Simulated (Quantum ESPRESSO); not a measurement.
# CdS (Hawleyite): what a setting does to the phonons, part 3 of 3

Which settings are enough for the phonons of CdS (Hawleyite)?

Quantum ESPRESSO 7.5; DFT LDA, scalar-relativistic, plane waves, GBRV ultrasoft pseudopotentials.

So far. Step 7 (Modes with the sum rule): The rule moves no optical mode by more than 0.2 cm⁻¹. Step 8 (Modes along a direction of q (1 0 0)): The field moves one mode, from 245 to 293 cm⁻¹; the others stay. The relaxed cell has a = 5.762 Å (conventional setting).

## 11. Ground state, k mesh 3×3×3

Input file scf.in:

```
&control
   calculation = 'scf'
   prefix = 'x'
   outdir = './tmp'
   pseudo_dir = './pseudo'
   tprnfor = .true.
   tstress = .true.
/
&system
   ibrav = 0
   nat = 2
   ntyp = 2
   ecutwfc = 40.0
   ecutrho = 240.0
   occupations = 'fixed'
   nbnd = 11
/
&electrons
   conv_thr = 1.0d-12
   mixing_beta = 0.7
   electron_maxstep = 100
/
ATOMIC_SPECIES
 Cd    112.4140  Cd.upf
 S      32.0600  S.upf
CELL_PARAMETERS angstrom
    -2.880990088    0.000000000    2.880990088
     0.000000000    2.880990088    2.880990088
    -2.880990088    2.880990088    0.000000000
ATOMIC_POSITIONS crystal
 Cd     0.000000000   0.000000000   0.000000000
 S      0.250000000   0.250000000   0.250000000
K_POINTS automatic
 3 3 3 0 0 0
```

Started as:

```sh
> OMP_NUM_THREADS=1 mpirun -n 4 pw.x -nk 4 -in scf.in > scf.out
```

Log:

```text
[banners, grids, parts of the stress and lines that vanish by symmetry left out]
[banner, memory and clock lines left out]
Program PWSCF v.7.5

[...]
kinetic-energy cutoff     =      40.0000  Ry
     charge density cutoff     =     240.0000  Ry
     scf convergence threshold =      1.0E-12
[...]
Exchange-correlation=  SLA  PZ   NOGX NOGC
                           (   1   1   0   0   0   0   0)
[...]
24 Sym. Ops. (no inversion) found
[...]
number of k points=     4
[...]
End of self-consistent calculation
[...]
highest occupied, lowest unoccupied level (ev):     5.9257    6.7745
!    total energy              =    -138.68373824 Ry
[...]
convergence has been achieved in  15 iterations
[...]
atom    1 type  1   force =     0.00000000   -0.00000000    0.00000000
     atom    2 type  2   force =     0.00000000    0.00000000   -0.00000000
     Total force =     0.000000     Total SCF correction =     0.000000
[...]
total   stress  (Ry/bohr**3)                   (kbar)     P=        8.08
[...]
XML data file, charge density, pseudopotentials, collected wavefunctions
```

It took 3.9 s on 4 MPI ranks of Intel Xeon Platinum 8259CL at 2.50GHz (Skylake/Cascade Lake), shared host; 15 s of CPU time.

## 12. Zone-centre response, k mesh 3×3×3

It starts from a fresh copy of the ground state of step 11.

Input file ph.in:

```
phonons
&inputph
   prefix = 'x'
   outdir = './tmp'
   fildyn = 's.dyn'
   tr2_ph = 1.0d-18
   epsil = .true.
/
0.000000000000 0.000000000000 0.000000000000
```

Started as:

```sh
> OMP_NUM_THREADS=1 mpirun -n 4 ph.x -nk 4 -in ph.in > ph.out
```

Log:

```text
[banners, grids, parts of the stress and lines that vanish by symmetry left out]
[banner, memory and clock lines left out]
Program PHONON v.7.5

[...]
Exchange-correlation= PZ
                           (   1   1   0   0   0   0   0)
[...]
kinetic-energy cut-off    =      40.0000  Ry
     charge density cut-off    =     240.0000  Ry
     convergence threshold     =      1.0E-18
[...]
Exchange-correlation= PZ
                           (   1   1   0   0   0   0   0)
[...]
q = (   0.0000000   0.0000000   0.0000000 )
     25 Sym.Ops. (with q -> -q+G )
     G cutoff =  360.3817  (  20179 G-vectors)     FFT grid: ( 40, 40, 40)
     G cutoff =  240.2545  (  11017 G-vectors)  smooth grid: ( 32, 32, 32)
     number of k points=     4
[...]
Mode symmetry, T_d (-43m)  point group:
[...]
Dielectric constant
[...]
End of electric fields calculation
          Dielectric constant in cartesian axis
[...]
Ey  (       -0.00000        3.15580        0.00000 )
      Ez  (       -0.00000        0.00000        3.15580 )
           atom    2  S     Mean Z*:       -4.85886
      Ex  (       -4.85886       -0.00000       -0.00000 )
      Ey  (       -0.00000       -4.85886       -0.00000 )
      Ez  (        0.00000        0.00000       -4.85886 )
          Effective charges Sum: Mean:       -1.70306
[...]
Effective charges (d Force / dE) in cartesian axis with asr applied:
           atom    1  Cd    Mean Z*:        4.00733
[...]
atom    2  S     Mean Z*:       -4.00733
[...]
q = (    0.000000000   0.000000000   0.000000000 )
[...]
freq (    1) =      -0.215447 [THz] =      -7.186554 [cm-1]
     freq (    2) =      -0.215447 [THz] =      -7.186554 [cm-1]
     freq (    3) =      -0.215447 [THz] =      -7.186554 [cm-1]
     freq (    4) =       7.340165 [THz] =     244.841562 [cm-1]
     freq (    5) =       7.340165 [THz] =     244.841562 [cm-1]
     freq (    6) =       7.340165 [THz] =     244.841562 [cm-1]
[...]
Mode symmetry, T_d (-43m)  point group:
     freq (   1-   3) =         -7.2  [cm-1]   --> T_2  G_15 P_4   I+R
     freq (   4-   6) =        244.8  [cm-1]   --> T_2  G_15 P_4   I+R
```

It took 25 s on 4 MPI ranks; 97 s of CPU time.

## 13. Self-consistent run for the response, k mesh 4×4×4

Changes to scf.in since step 11:

```diff
@@ -33,2 +33,2 @@
 K_POINTS automatic
- 3 3 3 0 0 0
+ 4 4 4 0 0 0
```

Started as:

```sh
> OMP_NUM_THREADS=1 mpirun -n 4 pw.x -nk 4 -in scf.in > scf.out
```

Log:

```text
[banners, grids, parts of the stress and lines that vanish by symmetry left out]
[banner, memory and clock lines left out]
Program PWSCF v.7.5

[...]
kinetic-energy cutoff     =      40.0000  Ry
     charge density cutoff     =     240.0000  Ry
     scf convergence threshold =      1.0E-12
[...]
Exchange-correlation=  SLA  PZ   NOGX NOGC
                           (   1   1   0   0   0   0   0)
[...]
24 Sym. Ops. (no inversion) found
[...]
number of k points=     8
[...]
End of self-consistent calculation
[...]
highest occupied, lowest unoccupied level (ev):     5.8629    6.7514
!    total energy              =    -138.69457086 Ry
[...]
convergence has been achieved in  14 iterations
[...]
atom    1 type  1   force =     0.00000000    0.00000000    0.00000000
     atom    2 type  2   force =    -0.00000000   -0.00000000   -0.00000000
     Total force =     0.000000     Total SCF correction =     0.000000
[...]
total   stress  (Ry/bohr**3)                   (kbar)     P=        1.63
[...]
XML data file, charge density, pseudopotentials, collected wavefunctions
```

Wall time 4.1 s (4 MPI ranks); 16 s of CPU time.

## 14. Linear response at Γ, k mesh 4×4×4

It starts from a fresh copy of the ground state of step 13.

ph.in is that of step 12.

Started as:

```sh
> OMP_NUM_THREADS=1 mpirun -n 4 ph.x -nk 4 -in ph.in > ph.out
```

Log:

```text
[banners, grids, parts of the stress and lines that vanish by symmetry left out]
[banner, memory and clock lines left out]
Program PHONON v.7.5

[...]
Exchange-correlation= PZ
                           (   1   1   0   0   0   0   0)
[...]
kinetic-energy cut-off    =      40.0000  Ry
     charge density cut-off    =     240.0000  Ry
     convergence threshold     =      1.0E-18
[...]
Exchange-correlation= PZ
                           (   1   1   0   0   0   0   0)
[...]
q = (   0.0000000   0.0000000   0.0000000 )
     25 Sym.Ops. (with q -> -q+G )
     G cutoff =  360.3817  (  20179 G-vectors)     FFT grid: ( 40, 40, 40)
     G cutoff =  240.2545  (  11017 G-vectors)  smooth grid: ( 32, 32, 32)
     number of k points=     8
[...]
Mode symmetry, T_d (-43m)  point group:
[...]
Dielectric constant
[...]
End of electric fields calculation
          Dielectric constant in cartesian axis
[...]
Ey  (       -0.00000        2.52932        0.00000 )
      Ez  (       -0.00000        0.00000        2.52932 )
           atom    2  S     Mean Z*:       -3.13838
      Ex  (       -3.13838       -0.00000       -0.00000 )
      Ey  (       -0.00000       -3.13838       -0.00000 )
      Ez  (       -0.00000        0.00000       -3.13838 )
          Effective charges Sum: Mean:       -0.60906
[...]
Effective charges (d Force / dE) in cartesian axis with asr applied:
           atom    1  Cd    Mean Z*:        2.83385
[...]
atom    2  S     Mean Z*:       -2.83385
[...]
q = (    0.000000000   0.000000000   0.000000000 )
[...]
freq (    1) =      -0.219188 [THz] =      -7.311325 [cm-1]
     freq (    2) =      -0.219188 [THz] =      -7.311325 [cm-1]
     freq (    3) =      -0.219188 [THz] =      -7.311325 [cm-1]
     freq (    4) =       7.342257 [THz] =     244.911343 [cm-1]
     freq (    5) =       7.342257 [THz] =     244.911343 [cm-1]
     freq (    6) =       7.342257 [THz] =     244.911343 [cm-1]
[...]
Mode symmetry, T_d (-43m)  point group:
     freq (   1-   3) =         -7.3  [cm-1]   --> T_2  G_15 P_4   I+R
     freq (   4-   6) =        244.9  [cm-1]   --> T_2  G_15 P_4   I+R
```

It took 29 s on 4 MPI ranks.

## 15. Ground state, k mesh 6×6×6

Changes to scf.in since step 13:

```diff
@@ -33,2 +33,2 @@
 K_POINTS automatic
- 4 4 4 0 0 0
+ 6 6 6 0 0 0
```

Started as:

```sh
> OMP_NUM_THREADS=1 mpirun -n 4 pw.x -nk 4 -in scf.in > scf.out
```

Log:

```text
[banners, grids, parts of the stress and lines that vanish by symmetry left out]
[banner, memory and clock lines left out]
Program PWSCF v.7.5

[...]
kinetic-energy cutoff     =      40.0000  Ry
     charge density cutoff     =     240.0000  Ry
     scf convergence threshold =      1.0E-12
[...]
Exchange-correlation=  SLA  PZ   NOGX NOGC
                           (   1   1   0   0   0   0   0)
[...]
24 Sym. Ops. (no inversion) found
[...]
number of k points=    16
[...]
c_bands:  1 eigenvalues not converged
[...]
End of self-consistent calculation
[...]
highest occupied, lowest unoccupied level (ev):     5.8393    6.7429
!    total energy              =    -138.69745334 Ry
[...]
convergence has been achieved in  13 iterations
[...]
atom    1 type  1   force =    -0.00000000   -0.00000000   -0.00000000
     atom    2 type  2   force =     0.00000000    0.00000000   -0.00000000
     Total force =     0.000000     Total SCF correction =     0.000000
[...]
total   stress  (Ry/bohr**3)                   (kbar)     P=       -0.08
[...]
XML data file, charge density, pseudopotentials, collected wavefunctions
```

It took 4.6 s on 4 MPI ranks; 18 s of CPU time.

## 16. Linear response at Γ, k mesh 6×6×6

It starts from a fresh copy of the ground state of step 15.

ph.in is that of step 14.

Started as:

```sh
> OMP_NUM_THREADS=1 mpirun -n 4 ph.x -nk 4 -in ph.in > ph.out
```

Log:

```text
[banners, grids, parts of the stress and lines that vanish by symmetry left out]
[banner, memory and clock lines left out]
Program PHONON v.7.5

[...]
Exchange-correlation= PZ
                           (   1   1   0   0   0   0   0)
[...]
kinetic-energy cut-off    =      40.0000  Ry
     charge density cut-off    =     240.0000  Ry
     convergence threshold     =      1.0E-18
[...]
Exchange-correlation= PZ
                           (   1   1   0   0   0   0   0)
[...]
q = (   0.0000000   0.0000000   0.0000000 )
     25 Sym.Ops. (with q -> -q+G )
     G cutoff =  360.3817  (  20179 G-vectors)     FFT grid: ( 40, 40, 40)
     G cutoff =  240.2545  (  11017 G-vectors)  smooth grid: ( 32, 32, 32)
     number of k points=    16
[...]
Mode symmetry, T_d (-43m)  point group:
[...]
Dielectric constant
[...]
End of electric fields calculation
          Dielectric constant in cartesian axis
[...]
Ey  (       -0.00000        2.24148       -0.00000 )
      Ez  (        0.00000       -0.00000        2.24148 )
           atom    2  S     Mean Z*:       -2.34431
      Ex  (       -2.34431       -0.00000       -0.00000 )
      Ey  (       -0.00000       -2.34431        0.00000 )
      Ez  (       -0.00000        0.00000       -2.34431 )
          Effective charges Sum: Mean:       -0.10283
[...]
Effective charges (d Force / dE) in cartesian axis with asr applied:
           atom    1  Cd    Mean Z*:        2.29290
[...]
atom    2  S     Mean Z*:       -2.29290
[...]
q = (    0.000000000   0.000000000   0.000000000 )
[...]
freq (    1) =      -0.243441 [THz] =      -8.120321 [cm-1]
     freq (    2) =      -0.243441 [THz] =      -8.120321 [cm-1]
     freq (    3) =      -0.243441 [THz] =      -8.120321 [cm-1]
     freq (    4) =       7.347269 [THz] =     245.078518 [cm-1]
     freq (    5) =       7.347269 [THz] =     245.078518 [cm-1]
     freq (    6) =       7.347269 [THz] =     245.078518 [cm-1]
[...]
Mode symmetry, T_d (-43m)  point group:
     freq (   1-   3) =         -8.1  [cm-1]   --> T_2  G_15 P_4   I+R
     freq (   4-   6) =        245.1  [cm-1]   --> T_2  G_15 P_4   I+R
```

Elapsed: 41 s, on 4 MPI ranks; 2.7 min of CPU time.

## 17. Zone-centre response, k mesh 8×8×8

It starts from a fresh copy of the ground state of step 5.

ph.in is that of step 16.

Log:

```text
[banners, grids, parts of the stress and lines that vanish by symmetry left out]
[banner, memory and clock lines left out]
Program PHONON v.7.5

[...]
Exchange-correlation= PZ
                           (   1   1   0   0   0   0   0)
[...]
kinetic-energy cut-off    =      40.0000  Ry
     charge density cut-off    =     240.0000  Ry
     convergence threshold     =      1.0E-18
[...]
Exchange-correlation= PZ
                           (   1   1   0   0   0   0   0)
[...]
q = (   0.0000000   0.0000000   0.0000000 )
     25 Sym.Ops. (with q -> -q+G )
     G cutoff =  360.3817  (  20179 G-vectors)     FFT grid: ( 40, 40, 40)
     G cutoff =  240.2545  (  11017 G-vectors)  smooth grid: ( 32, 32, 32)
     number of k points=    29
[...]
Mode symmetry, T_d (-43m)  point group:
[...]
Dielectric constant
[...]
End of electric fields calculation
          Dielectric constant in cartesian axis
[...]
Ey  (        0.00000        2.18226       -0.00000 )
      Ez  (       -0.00000       -0.00000        2.18226 )
           atom    2  S     Mean Z*:       -2.20129
      Ex  (       -2.20129        0.00000        0.00000 )
      Ey  (        0.00000       -2.20129        0.00000 )
      Ez  (        0.00000        0.00000       -2.20129 )
          Effective charges Sum: Mean:       -0.01903
[...]
Effective charges (d Force / dE) in cartesian axis with asr applied:
           atom    1  Cd    Mean Z*:        2.19178
[...]
atom    2  S     Mean Z*:       -2.19178
[...]
q = (    0.000000000   0.000000000   0.000000000 )
[...]
freq (    1) =      -0.241875 [THz] =      -8.068094 [cm-1]
     freq (    2) =      -0.241875 [THz] =      -8.068094 [cm-1]
     freq (    3) =      -0.241875 [THz] =      -8.068094 [cm-1]
     freq (    4) =       7.349611 [THz] =     245.156618 [cm-1]
     freq (    5) =       7.349611 [THz] =     245.156618 [cm-1]
     freq (    6) =       7.349611 [THz] =     245.156618 [cm-1]
[...]
Mode symmetry, T_d (-43m)  point group:
     freq (   1-   3) =         -8.1  [cm-1]   --> T_2  G_15 P_4   I+R
     freq (   4-   6) =        245.2  [cm-1]   --> T_2  G_15 P_4   I+R
```

It took 66 s on 4 MPI ranks; 4.4 min of CPU time.

The highest optical mode without the LO-TO term lies at 245.2 cm⁻¹, +0.1 from the run before.

## 18. Ground state, k mesh 12×12×12

Changes to scf.in since step 15:

```diff
@@ -33,2 +33,2 @@
 K_POINTS automatic
- 6 6 6 0 0 0
+ 12 12 12 0 0 0
```

Started as:

```sh
> OMP_NUM_THREADS=1 mpirun -n 4 pw.x -nk 4 -in scf.in > scf.out
```

Log:

```text
[banners, grids, parts of the stress and lines that vanish by symmetry left out]
[banner, memory and clock lines left out]
Program PWSCF v.7.5

[...]
kinetic-energy cutoff     =      40.0000  Ry
     charge density cutoff     =     240.0000  Ry
     scf convergence threshold =      1.0E-12
[...]
Exchange-correlation=  SLA  PZ   NOGX NOGC
                           (   1   1   0   0   0   0   0)
[...]
24 Sym. Ops. (no inversion) found
[...]
number of k points=    72
[...]
c_bands:  1 eigenvalues not converged
[...]
End of self-consistent calculation
[...]
highest occupied, lowest unoccupied level (ev):     5.8358    6.7417
!    total energy              =    -138.69770989 Ry
[...]
convergence has been achieved in  14 iterations
[...]
atom    1 type  1   force =     0.00000000   -0.00000000    0.00000000
     atom    2 type  2   force =     0.00000000    0.00000000   -0.00000000
     Total force =     0.000000     Total SCF correction =     0.000000
[...]
total   stress  (Ry/bohr**3)                   (kbar)     P=       -0.20
[...]
XML data file, charge density, pseudopotentials, collected wavefunctions
```

Elapsed: 11 s, on 4 MPI ranks; 45 s of CPU time.

## 19. Linear response at Γ, k mesh 12×12×12

It starts from a fresh copy of the ground state of step 18.

ph.in is that of step 17.

Started as:

```sh
> OMP_NUM_THREADS=1 mpirun -n 4 ph.x -nk 4 -in ph.in > ph.out
```

Log:

```text
[banners, grids, parts of the stress and lines that vanish by symmetry left out]
[banner, memory and clock lines left out]
Program PHONON v.7.5

[...]
Exchange-correlation= PZ
                           (   1   1   0   0   0   0   0)
[...]
kinetic-energy cut-off    =      40.0000  Ry
     charge density cut-off    =     240.0000  Ry
     convergence threshold     =      1.0E-18
[...]
Exchange-correlation= PZ
                           (   1   1   0   0   0   0   0)
[...]
q = (   0.0000000   0.0000000   0.0000000 )
     25 Sym.Ops. (with q -> -q+G )
     G cutoff =  360.3817  (  20179 G-vectors)     FFT grid: ( 40, 40, 40)
     G cutoff =  240.2545  (  11017 G-vectors)  smooth grid: ( 32, 32, 32)
     number of k points=    72
[...]
Mode symmetry, T_d (-43m)  point group:
[...]
Dielectric constant
[...]
End of electric fields calculation
          Dielectric constant in cartesian axis
[...]
Ey  (        0.00000        2.15929       -0.00000 )
      Ez  (       -0.00000       -0.00000        2.15929 )
           atom    2  S     Mean Z*:       -2.15359
      Ex  (       -2.15359       -0.00000       -0.00000 )
      Ey  (       -0.00000       -2.15359        0.00000 )
      Ez  (       -0.00000        0.00000       -2.15359 )
          Effective charges Sum: Mean:        0.00570
[...]
Effective charges (d Force / dE) in cartesian axis with asr applied:
           atom    1  Cd    Mean Z*:        2.15644
[...]
atom    2  S     Mean Z*:       -2.15644
[...]
q = (    0.000000000   0.000000000   0.000000000 )
[...]
freq (    1) =      -0.241112 [THz] =      -8.042618 [cm-1]
     freq (    2) =      -0.241112 [THz] =      -8.042618 [cm-1]
     freq (    3) =      -0.241112 [THz] =      -8.042618 [cm-1]
     freq (    4) =       7.350760 [THz] =     245.194959 [cm-1]
     freq (    5) =       7.350760 [THz] =     245.194959 [cm-1]
     freq (    6) =       7.350760 [THz] =     245.194959 [cm-1]
[...]
Mode symmetry, T_d (-43m)  point group:
     freq (   1-   3) =         -8.0  [cm-1]   --> T_2  G_15 P_4   I+R
     freq (   4-   6) =        245.2  [cm-1]   --> T_2  G_15 P_4   I+R
```

The job ended after 2.1 min (4 MPI ranks; 8.5 min of CPU time).

The highest optical mode without the LO-TO term lies at 245.2 cm⁻¹, +0.0 from the run before.

## 20. The series together: k divisions

No sum rule. Series, by row:

```csv
k divisions (longest),mode 1 (cm⁻¹),mode 2 (cm⁻¹),mode 3 (cm⁻¹),mode 4 (cm⁻¹),mode 5 (cm⁻¹),mode 6 (cm⁻¹),mean ε∞,pressure (GPa),CPU time (s)
2,-5.51,-5.51,-5.51,246.5,246.5,246.5,178.8,3.51,80.8
3,-7.19,-7.19,-7.19,244.8,244.8,244.8,37.34,0.81,112.1
4,-7.31,-7.31,-7.31,244.9,244.9,244.9,17.87,0.16,131
6,-8.12,-8.12,-8.12,245.1,245.1,245.1,9.486,-0.01,182.5
8,-8.07,-8.07,-8.07,245.2,245.2,245.2,7.677,-0.02,287
12,-8.04,-8.04,-8.04,245.2,245.2,245.2,6.891,-0.02,556.6
```

Shifts of the modes along the series. Frequency less that of the tightest run, optical mode 1 against k divisions:

```csv
k divisions,"frequency less that of the tightest run, optical mode 1 (cm⁻¹)"
2.00,1.28
3.00,-0.35
4.00,-0.28
6.00,-0.11
8.00,-0.03
12.00,0
```

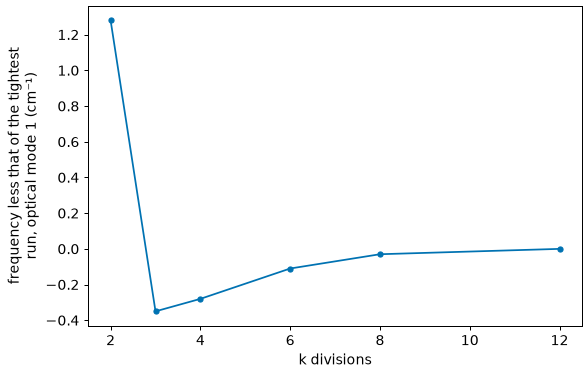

Frequency less that of the tightest run, optical mode 1, plotted against k divisions.

The optical modes lie up to 1.3 cm⁻¹ from the reference run of the series, and 0.03 cm⁻¹ in the run next to it. These are the frequencies of ph.x before the sum rule.

## 21. Summary of results

```json
{"space group after relaxation": "F-43m", "volume per atom": "23.9 Å³", "gap on the k-mesh": "0.905 eV", "highest optical zone-centre mode (no LO-TO term)": "245.3 cm⁻¹", "highest mode moved by the LO-TO term (probably not converged in the k mesh)": "293.2 cm⁻¹", "mean high-frequency dielectric constant (probably not converged in the k mesh)": "7.68", "largest Born charge in size (third of the trace) (probably not converged in the k mesh)": "2.20 e", "mean static dielectric constant (probably not converged in the k mesh)": "11.0", "imaginary optical modes at the zone centre (no q mesh in this session)": "none", "shift between the two tightest values of k divisions": "0.030 cm⁻¹"}
```

The step to the tightest k divisions moves no mode (acoustic ones at Γ apart) by more than 0.05 cm⁻¹, and from k divisions 3 on these modes hold within 1 cm⁻¹ of the tightest run. Over the series in k divisions the highest listed mode runs from 244.8 to 246.5 cm⁻¹ and the CPU time spans a factor of 6.9. At the LDA level the optical modes of CdS (Hawleyite) at the zone centre (no LO-TO term) lie at 245 cm⁻¹. Along the directions run, the highest mode that the macroscopic field moves lies at 293 cm⁻¹. Lattice motion raises the mean dielectric constant from 7.677 to 10.97. ε∞, the Born charges and what follows from them are probably not converged in the k mesh. The Lyddane-Sachs-Teller relation holds: (ωLO/ωTO)² is 1.43 and ε₀/ε∞ is 1.43. These are harmonic frequencies at zero temperature: anharmonic shifts and linewidths and thermal expansion are left out.

[Host names and launcher messages were left out of these logs when they were recorded.]

[Logs are printed without paths, hosts, clocks, repeated set-up lines and the standing remarks that a program may print on its own settings, such as how far it seeks lower states.]

[Hosts, paths, dates, database ids (printed as entryN), source tags and the programs' standing remarks are cut or masked in the printed files.]
